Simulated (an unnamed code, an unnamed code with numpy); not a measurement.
# Band extrema and thermoelectric coefficients of BN, part 2 of 2

Wanted: the gap, valleys, effective masses and constant-relaxation-time transport of BN.

unnamed code; DFT LDA, scalar-relativistic, plane waves, norm-conserving pseudopotentials.

So far, gap on the ground-state mesh (eV): 4.41 in steps 2, 3 and 5.

### 6. Boltzmann transport at constant relaxation time

Boltzmann transport with one relaxation time: doping only moves the chemical potential, and τ drops out of the Seebeck and Hall coefficients.

This step: DFT LDA, scalar-relativistic, plane waves, norm-conserving pseudopotentials (unnamed code with numpy post-processing).

Numbers from this step:

```yaml
hole_density_of_states_mass_at_300_k: 1.88 m_e, all valleys
electron_density_of_states_mass_at_300_k: 0.891 m_e, all valleys; rough where light
gap_used: 4.407 eV
```

Rigid bands, constant relaxation time; rows that the mesh does not resolve are left out; x, y and z agree. Transport, by row, the first 40 of 48 rows:

```
T (K)  doping (cm^-3, + holes)  mu - E_VBM (eV)  S x (uV/K)  sigma/tau x (1/(Ω m s))  kappa_e/tau x (W/(m K s))  S² sigma/tau x (W/(m K² s))  R_H, B along z (cm³/C)  Lorenz number (1e-8 V²/K²)  conductivity mass (m_e)  minority/majority carriers  mean S with tau ~ 1/DOS (uV/K)
  300                 -1.00e21            4.791       -27.9                  6.59e19                    4.77e14                      5.14e10                -0.00575                        2.41                    0.428                    2.10e-82                           -16.5
  300                 -3.00e20             4.58       -60.6                  2.10e19                    1.43e14                      7.74e10                 -0.0191                        2.26                    0.402                    2.50e-78                           -39.3
  300                 -1.00e20            4.485      -117.6                  6.99e18                    4.41e13                      9.66e10                 -0.0575                         2.1                    0.403                    2.90e-76                           -85.4
  300                 -3.00e19            4.428      -201.4                  2.09e18                    1.24e13                      8.47e10                  -0.193                        1.98                    0.405                    8.90e-75                          -159.7
  300                 -1.00e19            4.391      -288.7                  6.97e17                    4.04e12                      5.81e10                  -0.582                        1.94                    0.404                    1.10e-73                          -242.8
  300                 -3.00e18            4.357      -389.6                  2.09e17                    1.20e12                      3.18e10                   -1.94                        1.92                    0.404                    1.40e-72                            -342
  300                 -1.00e18            4.328      -483.4                  6.98e16                    4.00e11                      1.63e10                   -5.83                        1.91                    0.404                    1.30e-71                          -435.3
  300                 -1.00e17            4.268      -681.5                  6.98e15                    3.99e10                       3.24e9                   -58.3                        1.91                    0.404                    1.30e-69                          -633.1
  300                  1.00e17           0.1672       803.3                  4.55e15                    2.61e10                       2.94e9                    52.9                        1.91                    0.619                    1.30e-69                           722.4
  300                  1.00e18           0.1076         605                  4.55e16                    2.61e11                      1.67e10                    5.28                        1.91                    0.619                    1.30e-71                           524.3
  300                  3.00e18            0.079       510.6                  1.37e17                    7.83e11                      3.56e10                    1.76                        1.91                    0.619                    1.40e-72                           430.4
  300                  1.00e19           0.0471       407.9                  4.56e17                    2.60e12                      7.59e10                   0.525                         1.9                    0.618                    1.20e-73                           329.4
  300                  3.00e19           0.0165         316                  1.37e18                    7.73e12                      1.37e11                   0.173                        1.88                    0.617                    1.20e-74                           242.3
  300                  1.00e20          -0.0214       219.4                  4.58e18                    2.53e13                      2.20e11                  0.0502                        1.84                    0.616                    8.70e-76                           162.9
  300                  3.00e20          -0.0669       135.9                  1.36e19                    7.70e13                      2.52e11                  0.0159                        1.88                     0.62                    5.00e-77                           108.5
  300                  1.00e21          -0.1584        61.5                  4.35e19                    2.90e14                      1.64e11                 0.00452                        2.23                    0.648                    4.30e-79                              43
  600                 -1.00e21            4.786       -54.8                  6.56e19                    9.15e14                      1.97e11                -0.00574                        2.32                    0.429                    1.40e-41                           -33.5
  600                 -3.00e20            4.568      -111.4                  2.08e19                    2.59e14                      2.58e11                 -0.0191                        2.08                    0.407                    3.10e-39                           -78.3
  600                 -1.00e20            4.459      -188.1                  6.97e18                    8.07e13                      2.46e11                 -0.0574                        1.93                    0.404                    7.70e-38                          -147.7
  600                 -3.00e19            4.378      -284.4                  2.09e18                    2.34e13                      1.69e11                  -0.192                        1.87                    0.404                    1.20e-36                          -239.4
  600                 -1.00e19            4.315      -376.7                  6.97e17                    7.72e12                      9.89e10                  -0.577                        1.85                    0.404                    1.20e-35                          -330.1
  600                 -3.00e18            4.251      -479.6                  2.09e17                    2.31e12                      4.81e10                   -1.92                        1.84                    0.404                    1.40e-34                          -432.4
  600                 -1.00e18            4.194        -574                  6.97e16                    7.68e11                      2.30e10                   -5.77                        1.84                    0.404                    1.30e-33                          -526.6
  600                 -1.00e17            4.074      -772.4                  6.97e15                    7.68e10                       4.16e9                   -57.7                        1.84                    0.404                    1.30e-31                          -724.9
  600                  1.00e17           0.3977       887.2                  4.45e15                    4.51e10                       3.50e9                    48.2                        1.69                    0.634                    1.30e-31                             838
  600                  1.00e18           0.2786       688.8                  4.45e16                    4.51e11                      2.11e10                    4.82                        1.69                    0.634                    1.30e-33                           639.7
  600                  3.00e18           0.2216       594.2                  1.33e17                    1.35e12                      4.71e10                     1.6                        1.69                    0.634                    1.50e-34                           545.2
  600                  1.00e19           0.1589       490.6                  4.45e17                    4.51e12                      1.07e11                   0.481                        1.69                    0.634                    1.30e-35                           442.1
  600                  3.00e19           0.1007       396.4                  1.33e18                    1.36e13                      2.09e11                    0.16                         1.7                    0.634                    1.40e-36                           349.3
  600                  1.00e20           0.0337       294.2                  4.43e18                    4.57e13                      3.83e11                  0.0476                        1.72                    0.636                    1.10e-37                           251.2
  600                  3.00e20          -0.0367       203.5                  1.32e19                    1.41e14                      5.46e11                  0.0156                        1.78                    0.641                    9.80e-39                           168.1
  600                  1.00e21          -0.1465       114.3                  4.24e19                    5.13e14                      5.54e11                 0.00456                        2.01                    0.664                    3.50e-40                            85.3
  900                 -1.00e21            4.776       -80.4                  6.52e19                    1.30e15                      4.21e11                -0.00574                        2.22                    0.432                    7.60e-28                           -51.4
  900                 -3.00e20            4.547        -151                  2.05e19                    3.67e14                      4.67e11                 -0.0191                        1.99                    0.413                    4.90e-26                            -112
  900                 -1.00e20            4.418      -234.6                  6.89e18                    1.17e14                      3.79e11                 -0.0575                        1.88                    0.409                    7.70e-25                          -190.7
  900                 -3.00e19            4.309      -334.2                  2.07e18                    3.42e13                      2.31e11                  -0.192                        1.84                    0.408                    1.10e-23                          -287.8
  900                 -1.00e19            4.219      -427.7                  6.91e17                    1.13e13                      1.26e11                  -0.575                        1.82                    0.408                    1.00e-22                          -380.4
  900                 -3.00e18            4.124        -531                  2.07e17                    3.39e12                      5.85e10                   -1.92                        1.82                    0.408                    1.10e-21                          -483.5
  900                 -1.00e18            4.038      -625.6                  6.91e16                    1.13e12                      2.70e10                   -5.75                        1.82                    0.408                    1.00e-20                          -577.9
  900                 -1.00e17             3.86      -823.9                  6.91e15                    1.13e11                       4.69e9                   -57.5                        1.82                    0.408                    1.00e-18                          -776.2
```

Mean of the diagonal. The Seebeck coefficient by p-type doping:

```
p-type doping (cm^-3)  300 K (μV/K)  600 K (μV/K)  900 K (μV/K)
               1.0e17           803           887           935
               1.0e18           605           689           736
               3.0e18           511           594           642
               1.0e19           408           491           538
               3.0e19           316           396           444
               1.0e20           219           294           341
               3.0e20           136           204           249
               1.0e21          61.5           114           154
```

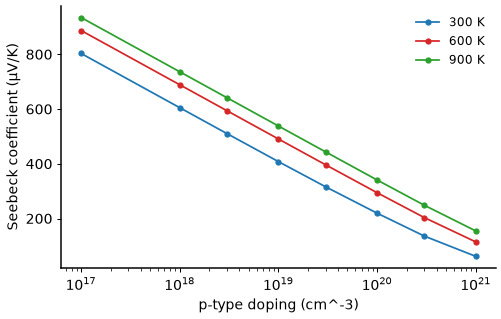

Seebeck coefficient, plotted against p-type doping.

Density of states against energy, zero at the valence-band maximum; read off at these points:

```
energy (eV)  density of states (states/eV/cell)
       -1.5                               0.466
       -1.0                               0.334
       -0.5                               0.204
        0.0                               0.008
        0.5                                   0
        1.0                                   0
        1.5                                   0
        2.0                                   0
        2.5                                   0
        3.0                                   0
        3.5                                   0
        4.0                                   0
        4.5                               0.024
        5.0                              0.0645
        5.5                               0.107
```

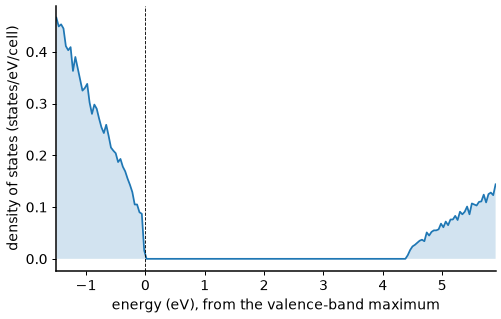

Density of states against energy.

Settings: bands on 24×24×24 points, 2526 star functions (5 a point), sums on 120×120×120; no shift of the gap.

The thermal density-of-states mass of electrons, 0.89 mₑ, agrees with 0.90 mₑ from the curvature and the valley count.

### 7. Summary of results

```
gap                                                      : 4.407 eV, indirect
valence-band maximum                                     : Γ
conduction-band minimum                                  : X
electron masses (mₑ)                                     : 0.301, 0.301, 0.913
electron valleys                                         : 3
hole masses along [100], from the top branch down (mₑ)   : 0.527, 0.527, 0.521
hole masses along [111], from the top branch down (mₑ)   : 1.25, 1.25, 0.243
Seebeck coefficient at 300 K, n-type 1e19 cm⁻³ (x, y, z) : -289, -289, -289 µV/K
Seebeck coefficient at 300 K, p-type 1e19 cm⁻³ (x, y, z) : 408, 408, 408 µV/K
```

BN has an indirect gap of 4.41 eV at this level, from Γ to X, with conductivity masses of 0.39 mₑ (from the curvature) for electrons and 0.62 mₑ (thermal average) for holes. The conduction valley is strongly anisotropic: its heaviest mass is 3.0 times its lightest. The valence top is 3-fold degenerate, so holes have several branches whose masses depend on direction. At 1e20 cm⁻³ and 300 K the power factor over τ is larger for holes, by a factor of 2.3; equal relaxation times are assumed, which favours heavy bands. Between 1e17 and 1e18 cm⁻³ the Seebeck coefficient of holes falls by 198 µV/K, the (k/e) ln 10 = 198 µV/K a decade of a non-degenerate gas. Semilocal functionals usually give gaps that are too small, and light masses that are too light along with them. The cell is held at the given size, where this functional leaves a pressure of -13.8 GPa; gaps, masses and elastic constants belong to that cell. Without spin–orbit coupling the valence top is threefold; the coupling would split off one band and change the heavy-hole masses.

Measured cost of this study's runs, whether or not they are used above (unnamed code, LDA, BN, 2 atoms, cutoff 1142.9 eV), all on 8 threads of Arm Neoverse V2, shared host:

| run | k-mesh | dense mesh | wall time |
| --- | --- | --- | --- |
| SCF | 8×8×8 | – | 0.22 s |
| SCF | 12×12×12 | – | 0.49 s |
| SCF, dense-mesh levels and bands, from a saved state | 12×12×12 | 24×24×24 | 1.8 s |
| SCF and states at listed k-points, from a saved state | 12×12×12 | – | 0.79 s |

[Launcher and loader lines and one remark on files are left out of these logs.]

[Logs are printed without paths, hosts, clocks, repeated set-up lines and the standing remarks that a program may print on its own settings, such as how far it seeks lower states.]

[Hosts, paths, dates, database ids (printed as entryN), source tags and the programs' standing remarks are cut or masked in the printed files.]
